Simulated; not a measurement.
# CdS: elastic constants, part 4 of 4

How stiff is the crystal, and how unevenly? Runs: cell and atoms relaxed (PAW); elastic constants (PAW); reference run (PAW); in-plane strain -0.02, out-of-plane length and atoms relaxed (PAW); in-plane strain -0.01, out-of-plane length and atoms relaxed (PAW); in-plane strain -0.005, out-of-plane length and atoms relaxed (PAW); in-plane strain +0.005, out-of-plane length and atoms relaxed (PAW); in-plane strain +0.01, out-of-plane length and atoms relaxed (PAW); in-plane strain +0.02, out-of-plane length and atoms relaxed (PAW).

DFT r²SCAN.

## Step 10: In-plane strain +0.01, out-of-plane length and atoms relaxed, PAW

Input file input.yaml:

```yaml
crystal:
  lattice:
    - [2.75414980025, 2.75414980025, 0.0]
    - [-2.75414980025, 2.75414980025, 0.0]
    - [0.0, 2.75414980025, 2.71051970441]
  atoms:
    - { symbol: Cd, position: [0.0, 0.0, 0.0] }
    - { symbol: S, position: [0.5, 0.5, 0.0] }
kpoints:
  mp_grid: { grid: [8, 8, 8] }
scf:
  occupations: { method: fixed }
hamiltonian:
  xc: r2scan
  pseudopotentials: { kind: paw }
relax:
  f_tol: 0.002
  max_steps: 80
  cell: { fix: [a, b, gamma] }
output:
  forces: true
  stress: true
  write_density: true
  write_potential: true
  elf: true
  volumetric_format: npy
```

Started as:

```sh
$ dft run input.yaml --threads 1 --pin off --max-ram 3072MiB --backend cpu --events-out ev --progress --plain --runs-dir out
```

Output:

```text
[... 10 set-up lines as earlier in the session ...]
Crystal: 2 atoms, lattice volume = 41.120 Å³
Basis set: ecut = 500 eV, 1041 PW (Γ), exchange–correlation on 120×120×120 points (64 copies of the dense FFT grid, shifted against one another)
Bands: 17, of which v1, the nominal top of the filled ones, is band 13 counted from 1 (12 counted from 0)
[... 1 set-up line as earlier in the session ...]
Space group: I4/mmm (ITA 139), of the structure as read, at distance tolerance 3.5e-5 Å
k-points: 59 of 512
[... 10 set-up lines as earlier in the session ...]
SCF iter   1: F=—  HF=-9175.437005 eV  |F-HF|=—  |Δ(HF+E_count)|=         —  Δρ=7.53e-3  dr2=1.30e-2  dr2_τ=1.67e-2  ethr=1.77e-3  ⟨swp⟩=4.7  Hψ=4281  notcnv=0  defer=109
preconditioner: auto → none  [insulator: Δε(μ)=0.639 eV  Ē_g=13.280 eV  n_scr=14 (ndim 8)  ℏωp=24.6 eV  f_vac=0.007  ε∞_Penn≈4.4]
SCF iter   2: F=—  HF=-9175.449754 eV  |F-HF|=—  |Δ(HF+E_count)|=   1.27e-2  Δρ=3.72e-3  dr2=2.44e-3  dr2_τ=5.13e-4  ethr=4.98e-5  ⟨swp⟩=3.0  Hψ=2364  notcnv=0  defer=115
SCF iter   3: F=—  HF=-9175.451003 eV  |F-HF|=—  |Δ(HF+E_count)|=   1.25e-3  Δρ=8.92e-4  dr2=2.19e-4  dr2_τ=9.31e-6  ethr=9.38e-6  ⟨swp⟩=3.0  Hψ=1650  notcnv=0  defer=117
SCF iter   4: F=—  HF=-9175.450994 eV  |F-HF|=—  |Δ(HF+E_count)|=   8.85e-6  Δρ=1.58e-4  dr2=1.10e-5  dr2_τ=1.19e-6  ethr=8.41e-7  ⟨swp⟩=2.0  Hψ=1889  notcnv=0  defer=115
SCF iter   5: F=—  HF=-9175.450986 eV  |F-HF|=—  |Δ(HF+E_count)|=   8.21e-6  Δρ=4.05e-5  dr2=3.83e-7  dr2_τ=3.27e-8  ethr=4.22e-8  ⟨swp⟩=2.0  Hψ=1474  notcnv=0
SCF iter   6: F=—  HF=-9175.450986 eV  |F-HF|=—  |Δ(HF+E_count)|=   3.99e-7  Δρ=1.43e-5  dr2=1.01e-7  dr2_τ=3.12e-9  ethr=3.85e-10  ⟨swp⟩=8.0  Hψ=5746  notcnv=0
SCF iter   7: F=-9175.450986 eV  HF=-9175.450986 eV  |F-HF|=2.18e-9  |Δ(HF+E_count)|=   3.85e-9  Δρ=3.48e-6  dr2=5.67e-9  dr2_τ=1.51e-10  ethr=3.85e-10  ⟨swp⟩=7.3  Hψ=5061  notcnv=0
SCF 1 converged in 7 iterations: F = -9175.450986 eV  dr2 = 5.67e-9
relax step   1: F+E_penalty+E_count = -9175.45098610 eV  Δ(F+E_penalty+E_count) = +0.000e0 eV  max|allowed force component| = 4.930e-31 eV/Å  Δτ_max = 0.0000 Å  P = -1.079 GPa  Ω = 41.120 Å³  fix = [a, b, gamma]  reactions: a -1.480, b -1.480 GPa  (7 SCF iters, dr2 threshold 1.00e-7 eV, accepted)
Crystal: 2 atoms, lattice volume = 41.052 Å³
[... 2 set-up lines as earlier in the session ...]
iter 1 solved again at ethr=1.24e-8 eV; its pass at ethr=3.10e-3 eV (dr2=3.23e-6 eV) is discarded
SCF iter   1: F=—  HF=-9175.450940 eV  |F-HF|=—  |Δ(HF+E_count)|=         —  Δρ=9.60e-5  dr2=2.19e-6  dr2_τ=1.31e-4  ethr=1.24e-8  ⟨swp⟩=3.1  Hψ=5451  notcnv=0  defer=60
preconditioner: auto → none  [insulator: Δε(μ)=0.648 eV  Ē_g=13.263 eV  n_scr=14 (ndim 8)  ℏωp=24.6 eV  f_vac=0.005  ε∞_Penn≈4.4]
SCF iter   2: F=—  HF=-9175.451082 eV  |F-HF|=—  |Δ(HF+E_count)|=   1.42e-4  Δρ=6.00e-5  dr2=1.68e-6  dr2_τ=8.03e-8  ethr=8.43e-9  ⟨swp⟩=2.5  Hψ=1856  notcnv=0  defer=103
SCF iter   3: F=—  HF=-9175.451081 eV  |F-HF|=—  |Δ(HF+E_count)|=   3.36e-7  Δρ=2.58e-5  dr2=2.15e-7  dr2_τ=1.85e-8  ethr=6.45e-9  ⟨swp⟩=2.8  Hψ=1475  notcnv=0  defer=103
SCF iter   4: F=-9175.451082 eV  HF=-9175.451082 eV  |F-HF|=4.11e-9  |Δ(HF+E_count)|=   6.95e-8  Δρ=5.16e-6  dr2=4.93e-9  dr2_τ=1.11e-9  ethr=7.35e-10  ⟨swp⟩=7.3  Hψ=5453  notcnv=0
SCF 2 converged in 4 iterations: F = -9175.451082 eV  dr2 = 4.93e-9
relax step   2: F+E_penalty+E_count = -9175.45108156 eV  Δ(F+E_penalty+E_count) = -9.546e-5 eV  max|allowed force component| = 1.578e-30 eV/Å  Δτ_max = 0.0000 Å  P = -0.939 GPa  Ω = 41.052 Å³  energy of the carried Pulay correction = +2.729e-5 eV  fix = [a, b, gamma]  reactions: a -1.389, b -1.389 GPa  (4 SCF iters, dr2 threshold 1.91e-7 eV, accepted)
[... 1 set-up line as earlier in the session ...]
iter 1 solved again at ethr=2.00e-8 eV; its pass at ethr=3.10e-3 eV (dr2=5.20e-6 eV) is discarded
SCF iter   1: F=—  HF=-9175.451040 eV  |F-HF|=—  |Δ(HF+E_count)|=         —  Δρ=5.71e-6  dr2=4.76e-9  dr2_τ=1.52e-8  ethr=2.00e-8  ⟨swp⟩=3.0  Hψ=7046  notcnv=0  defer=112
preconditioner: auto → none  [insulator: Δε(μ)=0.652 eV  Ē_g=13.263 eV  n_scr=14 (ndim 8)  ℏωp=24.6 eV  f_vac=0.005  ε∞_Penn≈4.4]
SCF iter   2: F=—  HF=-9175.451052 eV  |F-HF|=—  |Δ(HF+E_count)|=   1.13e-5  Δρ=3.15e-6  dr2=1.30e-9  dr2_τ=6.01e-10  ethr=1.83e-11  ⟨swp⟩=2.1  Hψ=1635  notcnv=0  defer=103
SCF iter   3: F=—  HF=-9175.451052 eV  |F-HF|=—  |Δ(HF+E_count)|=   2.54e-9  Δρ=9.92e-7  dr2=5.77e-10  dr2_τ=4.84e-11  ethr=4.98e-12  ⟨swp⟩=2.1  Hψ=1572  notcnv=0  defer=103
SCF iter   4: F=-9175.451052 eV  HF=-9175.451052 eV  |F-HF|=1.82e-12  |Δ(HF+E_count)|=  1.26e-10  Δρ=1.75e-7  dr2=1.00e-11  dr2_τ=1.39e-12  ethr=1.00e-12  ⟨swp⟩=6.5  Hψ=5884  notcnv=0
SCF 3 converged in 4 iterations: F = -9175.451052 eV  dr2 = 1.00e-11
relax step   3: F+E_penalty+E_count = -9175.45105174 eV  Δ(F+E_penalty+E_count) = +2.982e-5 eV  max|allowed force component| = 3.944e-31 eV/Å  Δτ_max = 0.0000 Å  P = -0.940 GPa  Ω = 41.052 Å³  fix = [a, b, gamma]  reactions: a -1.389, b -1.389 GPa  stress off target by 4.07e-2 GPa on what of the cell is left free  SCF on the basis re-selected at this cell (its energy is not comparable with the rows above)  (4 SCF iters)
basis re-selected at this cell: Δ(F+E_penalty+E_count) = +2.982e-5 eV, ΔP = -0.001 GPa vs the last step (what re-selecting the basis moved, of the pressure what is left beyond the Pulay correction that the steps carried, after the strain that the cell walked since its last selection, with what the two solves' SCF thresholds leave and, on support functions, any second-order correction that the steps lacked; it is no measure of the basis error at this ecutwfc). This SCF's stress stands 4.07e-2 GPa from its target on what of the cell is left free (relax.cell.stress_tol is 5.00e-2 GPa) and its largest allowed force component is 3.94e-31 eV/Å (relax.f_tol is 2.00e-3 eV/Å): within both
SCF converged after 4 iterations
Free energy (F): -9175.451052 eV
Harris-Foulkes:  -9175.451052 eV  (|F-HF|=1.82e-12)
Internal energy: -9175.451052 eV  (E = F + TS)
E sigma→0 (E₀):  -9175.451052 eV
Fermi energy:    9.444754 eV
--- Per-component energies (eV) ---
  E_band       = -467.845903
  E_kinetic    = 611.990701
  E_local      = -3546.928085  (includes V_loc(G=0)·N_el)
  E_nonlocal   = 64.169348
  E_hartree    = 1644.786392
  E_xc         = -259.938436
  E_vxc        = -339.601708  (∫ρ·V_xc dr)
  E_paw        = -4716.903898  (= ΣΔE_a)
  E_vpaw       = -568.379608  (= ΣTr[D̂ρ^β])
  E_aug_tail   = 0.000007  (compensation charges beyond the density's cutoff)
  E_vtau       = 21.330754  (kinetic-family band-sum trace: ∫τ·v_τ [+ j·A + Jᵃ·Aᵃ] dr)
  E_ewald      = -2971.952543
  E_core_change = -0.674537  (= ΣΔE_core)
  E_smearing   = -0.000000  (= −TS)
  E_closure    = -0.000000  (closes the sum)
  Σ components = -9175.451052   (vs F -9175.451052, Δ=0.00e0)
--- Forces (eV/Å), atoms counted from 1 ---
  atom   1  Cd     0.00000000     0.00000000     0.00000000
  atom   2  S      0.00000000     0.00000000     0.00000000
  max |Σ_I F_I| component: 7.89e-31 eV/Å
--- Stress (GPa, compression-positive) ---
       -1.389362      -0.000000       0.000000
        0.000000      -1.389362       0.000000
        0.000000       0.000000      -0.040749
  P = ⅓ Tr σ = -0.9398 GPa (-9.398 kbar)
--- Band table (eV; the first three rows and the last of 59) ---
  k-point 0: bands = ["-94.9673", "-55.1375", "-55.1375", "-55.1338", "-3.8462", "1.5139", "1.5139", "1.5251", "1.5268", "1.5348", "8.5752", "8.6776", "8.6776", "10.9450", "19.0464", "19.0464", "19.1362"]
  k-point 1: bands = ["-94.9673", "-55.1376", "-55.1376", "-55.1340", "-3.6629", "1.4073", "1.5122", "1.5407", "1.5407", "1.5433", "7.7009", "8.4917", "8.4917", "12.4482", "17.9854", "18.2489", "18.7896"]
  k-point 2: bands = ["-94.9673", "-55.1378", "-55.1378", "-55.1346", "-3.2637", "1.3445", "1.4576", "1.5833", "1.6212", "1.6212", "6.7496", "7.9948", "7.9948", "13.0852", "16.7440", "16.7510", "19.1186"]
  k-point 58: bands = ["-94.9673", "-55.1385", "-55.1385", "-55.1345", "-2.7892", "1.3405", "1.5212", "1.5212", "1.7748", "2.2659", "6.2298", "6.2298", "6.5720", "13.4261", "16.9062", "17.5583", "17.5583"]
--- Relaxed structure (2 steps of the walk, 2 accepted, 1 SCFs on fresh bases) ---
  F+E_penalty+E_count = -9175.45105174 eV   max|allowed force component| = 3.944e-31 eV/Å   (the final SCF, on the basis selected at the relaxed cell)
  cell:  # Å, volume = 41.0515 Å³
    - [2.75414980025, 2.75414980025, 0.0]
    - [-2.75414980025, 2.75414980025, 0.0]
    - [0.0, 2.75414980025, 2.70597629890916]
  atoms:
    - { symbol: Cd, position: [4.968704067741655e-49, 4.968704067741655e-49, 0.0] }
    - { symbol: S, position: [0.5, 0.5, 0.0] }
```

Run time: 8.6 s. Hardware: 1 thread of Intel Xeon 6975P-C (Granite Rapids), shared host; peak memory 0.52 GiB.

Step by step:

```csv
step,energy from step 1 (eV/cell),largest force component (eV/Å),pressure (GPa),volume (Å³)
1,0.0000,0.0000,-1.08,41.12
2,-0.0001,0.0000,-0.94,41.05
3,-0.0001,0.0000,-0.94,41.05
```

Step 1 is the start. Step 3 repeats the geometry before on a plane-wave basis chosen anew for that cell, so the energy can jump there without any move; the table keeps such jumps.

| input's cell | before | after | change |
| --- | --- | --- | --- |
| a (Å) | 3.895 | 3.895 | +0.0 % |
| b (Å) | 3.895 | 3.895 | +0.0 % |
| c (Å) | 3.864 | 3.861 | -0.1 % |
| α (°) | 59.74 | 59.71 | -0.03° |
| β (°) | 59.74 | 59.71 | -0.03° |
| volume (Å³/atom) | 20.56 | 20.53 | -0.2 % |

## Step 11: In-plane strain +0.02, out-of-plane length and atoms relaxed, PAW

Input file input.yaml:

```yaml
crystal:
  lattice:
    - [2.78141861016, 2.78141861016, 0.0]
    - [-2.78141861016, 2.78141861016, 0.0]
    - [0.0, 2.78141861016, 2.69415841847]
  atoms:
    - { symbol: Cd, position: [0.0, 0.0, 0.0] }
    - { symbol: S, position: [0.5, 0.5, 0.0] }
kpoints:
  mp_grid: { grid: [8, 8, 8] }
scf:
  occupations: { method: fixed }
hamiltonian:
  xc: r2scan
  pseudopotentials: { kind: paw }
relax:
  f_tol: 0.002
  max_steps: 80
  cell: { fix: [a, b, gamma] }
output:
  forces: true
  stress: true
```

Started as:

```sh
$ dft run input.yaml --threads 1 --pin off --max-ram 3072MiB --backend cpu --events-out ev --progress --plain --runs-dir out
```

Output:

```text
[... 10 set-up lines as earlier in the session ...]
Crystal: 2 atoms, lattice volume = 41.686 Å³
Basis set: ecut = 500 eV, 1049 PW (Γ), exchange–correlation on 120×120×120 points (64 copies of the dense FFT grid, shifted against one another)
Bands: 17, of which v1, the nominal top of the filled ones, is band 13 counted from 1 (12 counted from 0)
[... 2 set-up lines as earlier in the session ...]
k-points: 59 of 512
[... 10 set-up lines as earlier in the session ...]
SCF iter   1: F=—  HF=-9175.427372 eV  |F-HF|=—  |Δ(HF+E_count)|=         —  Δρ=7.48e-3  dr2=1.30e-2  dr2_τ=1.66e-2  ethr=1.77e-3  ⟨swp⟩=4.7  Hψ=4267  notcnv=0  defer=112
preconditioner: auto → none  [insulator: Δε(μ)=0.563 eV  Ē_g=13.218 eV  n_scr=14 (ndim 8)  ℏωp=24.4 eV  f_vac=0.007  ε∞_Penn≈4.4]
SCF iter   2: F=—  HF=-9175.439580 eV  |F-HF|=—  |Δ(HF+E_count)|=   1.22e-2  Δρ=3.69e-3  dr2=2.43e-3  dr2_τ=5.17e-4  ethr=5.01e-5  ⟨swp⟩=2.9  Hψ=2294  notcnv=0  defer=115
SCF iter   3: F=—  HF=-9175.440818 eV  |F-HF|=—  |Δ(HF+E_count)|=   1.24e-3  Δρ=8.62e-4  dr2=2.04e-4  dr2_τ=9.84e-6  ethr=9.33e-6  ⟨swp⟩=3.0  Hψ=1685  notcnv=0  defer=117
SCF iter   4: F=—  HF=-9175.440814 eV  |F-HF|=—  |Δ(HF+E_count)|=   3.49e-6  Δρ=1.44e-4  dr2=9.10e-6  dr2_τ=8.91e-7  ethr=7.85e-7  ⟨swp⟩=2.0  Hψ=1885  notcnv=0  defer=106
SCF iter   5: F=—  HF=-9175.440804 eV  |F-HF|=—  |Δ(HF+E_count)|=   1.03e-5  Δρ=4.10e-5  dr2=3.97e-7  dr2_τ=3.15e-8  ethr=3.50e-8  ⟨swp⟩=2.0  Hψ=1474  notcnv=0
SCF iter   6: F=-9175.440804 eV  HF=-9175.440804 eV  |F-HF|=3.07e-8  |Δ(HF+E_count)|=   4.02e-7  Δρ=1.42e-5  dr2=9.88e-8  dr2_τ=3.80e-9  ethr=3.85e-10  ⟨swp⟩=4.8  Hψ=3381  notcnv=0
SCF 1 converged in 6 iterations: F = -9175.440804 eV  dr2 = 9.88e-8
relax step   1: F+E_penalty+E_count = -9175.44080426 eV  Δ(F+E_penalty+E_count) = +0.000e0 eV  max|allowed force component| = 1.972e-31 eV/Å  Δτ_max = 0.0000 Å  P = -1.987 GPa  Ω = 41.686 Å³  fix = [a, b, gamma]  reactions: a -2.728, b -2.728 GPa  (6 SCF iters, dr2 threshold 1.00e-7 eV, accepted)
Crystal: 2 atoms, lattice volume = 41.563 Å³
[... 2 set-up lines as earlier in the session ...]
iter 1 solved again at ethr=4.08e-8 eV; its pass at ethr=3.10e-3 eV (dr2=1.06e-5 eV) is discarded
SCF iter   1: F=—  HF=-9175.440637 eV  |F-HF|=—  |Δ(HF+E_count)|=         —  Δρ=1.66e-4  dr2=6.67e-6  dr2_τ=4.03e-4  ethr=4.08e-8  ⟨swp⟩=3.0  Hψ=5360  notcnv=0  defer=55
automatic band count: iteration 1 solves 16 bands in place of 17: the levels show a gap, and the empty bands left out lie too high to hold charge; the band table lists the bands solved (type scf.n_extra_bands for more)
preconditioner: auto → none  [insulator: Δε(μ)=0.562 eV  Ē_g=12.507 eV  n_scr=14 (ndim 8)  ℏωp=24.4 eV  f_vac=0.006  ε∞_Penn≈4.8]
SCF iter   2: F=—  HF=-9175.441076 eV  |F-HF|=—  |Δ(HF+E_count)|=   4.39e-4  Δρ=1.05e-4  dr2=5.17e-6  dr2_τ=2.29e-7  ethr=2.57e-8  ⟨swp⟩=2.8  Hψ=1920  notcnv=0  defer=58
SCF iter   3: F=—  HF=-9175.441075 eV  |F-HF|=—  |Δ(HF+E_count)|=   9.80e-7  Δρ=4.15e-5  dr2=4.90e-7  dr2_τ=6.24e-8  ethr=1.99e-8  ⟨swp⟩=2.5  Hψ=1496  notcnv=0  defer=58
SCF iter   4: F=-9175.441075 eV  HF=-9175.441075 eV  |F-HF|=1.82e-8  |Δ(HF+E_count)|=   2.49e-7  Δρ=1.07e-5  dr2=2.32e-8  dr2_τ=4.57e-9  ethr=7.69e-10  ⟨swp⟩=4.2  Hψ=3254  notcnv=0
SCF 2 converged in 4 iterations: F = -9175.441075 eV  dr2 = 2.32e-8
relax step   2: F+E_penalty+E_count = -9175.44107515 eV  Δ(F+E_penalty+E_count) = -2.709e-4 eV  max|allowed force component| = 5.522e-30 eV/Å  Δτ_max = 0.0000 Å  P = -1.742 GPa  Ω = 41.563 Å³  energy of the carried Pulay correction = +4.731e-5 eV  fix = [a, b, gamma]  reactions: a -2.573, b -2.573 GPa  (4 SCF iters, dr2 threshold 2.00e-7 eV, accepted)
Crystal: 2 atoms, lattice volume = 41.541 Å³
iter 1 solved again at ethr=1.59e-9 eV; its pass at ethr=3.10e-3 eV (dr2=4.14e-7 eV) is discarded
SCF iter   1: F=—  HF=-9175.441074 eV  |F-HF|=—  |Δ(HF+E_count)|=         —  Δρ=3.59e-5  dr2=2.72e-7  dr2_τ=1.38e-5  ethr=1.59e-9  ⟨swp⟩=3.0  Hψ=5252  notcnv=0  defer=2
automatic band count: iteration 1 solves 16 bands in place of 17: the levels show a gap, and the empty bands left out lie too high to hold charge; the band table lists the bands solved (type scf.n_extra_bands for more)
preconditioner: auto → none  [insulator: Δε(μ)=0.565 eV  Ē_g=12.508 eV  n_scr=14 (ndim 8)  ℏωp=24.4 eV  f_vac=0.006  ε∞_Penn≈4.8]
SCF iter   2: F=—  HF=-9175.441089 eV  |F-HF|=—  |Δ(HF+E_count)|=   1.50e-5  Δρ=2.22e-5  dr2=2.02e-7  dr2_τ=1.08e-8  ethr=1.05e-9  ⟨swp⟩=2.7  Hψ=1787  notcnv=0  defer=3
SCF iter   3: F=-9175.441089 eV  HF=-9175.441089 eV  |F-HF|=1.49e-8  |Δ(HF+E_count)|=   1.05e-8  Δρ=8.95e-6  dr2=1.41e-8  dr2_τ=4.09e-9  ethr=5.90e-11  ⟨swp⟩=3.0  Hψ=4152  notcnv=0
SCF 3 converged in 3 iterations: F = -9175.441089 eV  dr2 = 1.41e-8
relax step   3: F+E_penalty+E_count = -9175.44108932 eV  Δ(F+E_penalty+E_count) = -1.417e-5 eV  max|allowed force component| = 2.564e-30 eV/Å  Δτ_max = 0.0000 Å  P = -1.696 GPa  Ω = 41.541 Å³  energy of the carried Pulay correction = +5.602e-5 eV  fix = [a, b, gamma]  reactions: a -2.544, b -2.544 GPa  (3 SCF iters, dr2 threshold 1.53e-8 eV, accepted)
[... 1 set-up line as earlier in the session ...]
iter 1 solved again at ethr=2.05e-8 eV; its pass at ethr=3.10e-3 eV (dr2=5.33e-6 eV) is discarded
SCF iter   1: F=—  HF=-9175.441027 eV  |F-HF|=—  |Δ(HF+E_count)|=         —  Δρ=1.05e-5  dr2=1.38e-8  dr2_τ=5.91e-8  ethr=2.05e-8  ⟨swp⟩=3.0  Hψ=7041  notcnv=0  defer=115
preconditioner: auto → none  [insulator: Δε(μ)=0.566 eV  Ē_g=13.211 eV  n_scr=14 (ndim 8)  ℏωp=24.4 eV  f_vac=0.006  ε∞_Penn≈4.4]
SCF iter   2: F=—  HF=-9175.441030 eV  |F-HF|=—  |Δ(HF+E_count)|=   3.06e-6  Δρ=5.60e-6  dr2=4.03e-9  dr2_τ=2.08e-9  ethr=5.31e-11  ⟨swp⟩=2.3  Hψ=1578  notcnv=0  defer=100
SCF iter   3: F=—  HF=-9175.441030 eV  |F-HF|=—  |Δ(HF+E_count)|=   8.37e-9  Δρ=8.10e-7  dr2=2.13e-10  dr2_τ=2.08e-11  ethr=1.55e-11  ⟨swp⟩=2.0  Hψ=1588  notcnv=0  defer=100
SCF iter   4: F=-9175.441030 eV  HF=-9175.441030 eV  |F-HF|=3.64e-12  |Δ(HF+E_count)|=  4.91e-11  Δρ=1.58e-7  dr2=5.96e-12  dr2_τ=1.47e-12  ethr=1.00e-12  ⟨swp⟩=4.1  Hψ=4765  notcnv=0
SCF 4 converged in 4 iterations: F = -9175.441030 eV  dr2 = 5.96e-12
relax step   4: F+E_penalty+E_count = -9175.44103033 eV  Δ(F+E_penalty+E_count) = +5.899e-5 eV  max|allowed force component| = 1.972e-31 eV/Å  Δτ_max = 0.0000 Å  P = -1.697 GPa  Ω = 41.541 Å³  fix = [a, b, gamma]  reactions: a -2.545, b -2.545 GPa  stress off target by 1.61e-3 GPa on what of the cell is left free  SCF on the basis re-selected at this cell (its energy is not comparable with the rows above)  (4 SCF iters)
basis re-selected at this cell: Δ(F+E_penalty+E_count) = +5.899e-5 eV, ΔP = -0.002 GPa vs the last step (what re-selecting the basis moved, of the pressure what is left beyond the Pulay correction that the steps carried, after the strain that the cell walked since its last selection, with what the two solves' SCF thresholds leave and, on support functions, any second-order correction that the steps lacked; it is no measure of the basis error at this ecutwfc). This SCF's stress stands 1.61e-3 GPa from its target on what of the cell is left free (relax.cell.stress_tol is 5.00e-2 GPa) and its largest allowed force component is 1.97e-31 eV/Å (relax.f_tol is 2.00e-3 eV/Å): within both
SCF converged after 4 iterations
Free energy (F): -9175.441030 eV
Harris-Foulkes:  -9175.441030 eV  (|F-HF|=3.64e-12)
Internal energy: -9175.441030 eV  (E = F + TS)
E sigma→0 (E₀):  -9175.441030 eV
Fermi energy:    9.289672 eV
--- Per-component energies (eV) ---
  E_band       = -472.332269
  E_kinetic    = 611.689985
  E_local      = -3566.814247  (includes V_loc(G=0)·N_el)
  E_nonlocal   = 64.160078
  E_hartree    = 1652.553793
  E_xc         = -259.785906
  E_vxc        = -339.398397  (∫ρ·V_xc dr)
  E_paw        = -4716.914758  (= ΣΔE_a)
  E_vpaw       = -568.411056  (= ΣTr[D̂ρ^β])
  E_aug_tail   = 0.000007  (compensation charges beyond the density's cutoff)
  E_vtau       = 21.333678  (kinetic-family band-sum trace: ∫τ·v_τ [+ j·A + Jᵃ·Aᵃ] dr)
  E_ewald      = -2959.655444
  E_core_change = -0.674537  (= ΣΔE_core)
  E_smearing   = -0.000000  (= −TS)
  E_closure    = 0.000000  (closes the sum)
  Σ components = -9175.441030   (vs F -9175.441030, Δ=0.00e0)
--- Forces (eV/Å), atoms counted from 1 ---
  atom   1  Cd     0.00000000    -0.00000000     0.00000000
  atom   2  S      0.00000000    -0.00000000     0.00000000
  max |Σ_I F_I| component: 1.18e-30 eV/Å
--- Stress (GPa, compression-positive) ---
       -2.545087       0.000000       0.000000
       -0.000000      -2.545087       0.000000
        0.000000       0.000000      -0.001612
  P = ⅓ Tr σ = -1.6973 GPa (-16.973 kbar)
--- Relaxed structure (3 steps of the walk, 3 accepted, 1 SCFs on fresh bases) ---
  F+E_penalty+E_count = -9175.44103033 eV   max|allowed force component| = 1.972e-31 eV/Å   (the final SCF, on the basis selected at the relaxed cell)
  cell:  # Å, volume = 41.5410 Å³
    - [2.78141861016, 2.78141861016, 0.0]
    - [-2.78141861016, 2.78141861016, 0.0]
    - [0.0, 2.78141861016, 2.684813408740024]
  atoms:
    - { symbol: Cd, position: [3.7299683912365394e-47, -5.811739702751079e-48, 0.0] }
    - { symbol: S, position: [0.5, 0.5, 0.0] }
```

Run time: 15 s. Hardware: 1 thread of Intel Xeon 6975P-C (Granite Rapids), shared host; peak memory 0.52 GiB.

Step by step:

| step | energy from step 1 (eV/cell) | largest force component (eV/Å) | pressure (GPa) | volume (Å³) |
| --- | --- | --- | --- | --- |
| 1 | 0.0000 | 0.0000 | -1.99 | 41.69 |
| 2 | -0.0003 | 0.0000 | -1.74 | 41.56 |
| 3 | -0.0003 | 0.0000 | -1.70 | 41.54 |
| 4 | -0.0002 | 0.0000 | -1.70 | 41.54 |

Step 1 is the start. Step 4 repeats the geometry before on a plane-wave basis chosen anew for that cell, so the energy can jump there without any move; the table keeps such jumps.

| input's cell | before | after | change |
| --- | --- | --- | --- |
| a (Å) | 3.934 | 3.934 | +0.0 % |
| b (Å) | 3.934 | 3.934 | +0.0 % |
| c (Å) | 3.872 | 3.866 | -0.2 % |
| α (°) | 59.48 | 59.42 | -0.06° |
| β (°) | 59.48 | 59.42 | -0.06° |
| volume (Å³/atom) | 20.84 | 20.77 | -0.3 % |

## Step 12: Side by side

| run | C11 | C12 | C44 | K | G | E | Poisson ratio |
| --- | --- | --- | --- | --- | --- | --- | --- |
| elastic constants, PAW | 136.8 | 55.2 | 37.3 | 82.4 | 38.7 | 100.3 | 0.297 |

Constants and moduli in GPa; K, G and E are Hill averages.

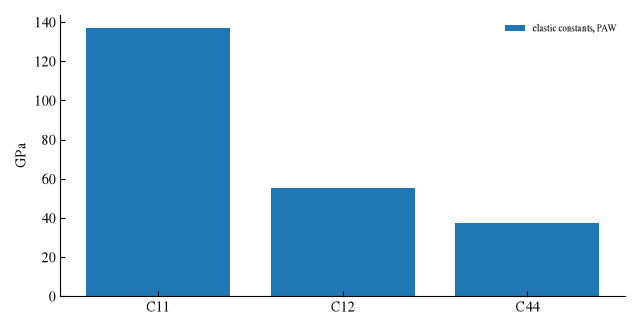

Elastic constants by run.

## Step 13: Summary of results

The summary covers parts 1 to 4.

```
                           quantity            value
                          C11 (PAW)          137 GPa
                          C12 (PAW)           55 GPa
                          C44 (PAW)           37 GPa
    bulk, shear and Young's modulus  82, 39, 100 GPa
Debye temperature from sound speeds            312 K
         universal anisotropy index             0.01
```

What this shows: All eigenvalues are positive, so the crystal is mechanically stable; by PAW K = 82 and G = 39 GPa, K/G = 2.13, on the ductile side of Pugh's rough line at 1.75, which was drawn for metals. Young's modulus runs from 97 to 105 GPa with direction. Cautions: frozen-core PAW files fitted under PBE, their cores solved anew for the functional of the run.
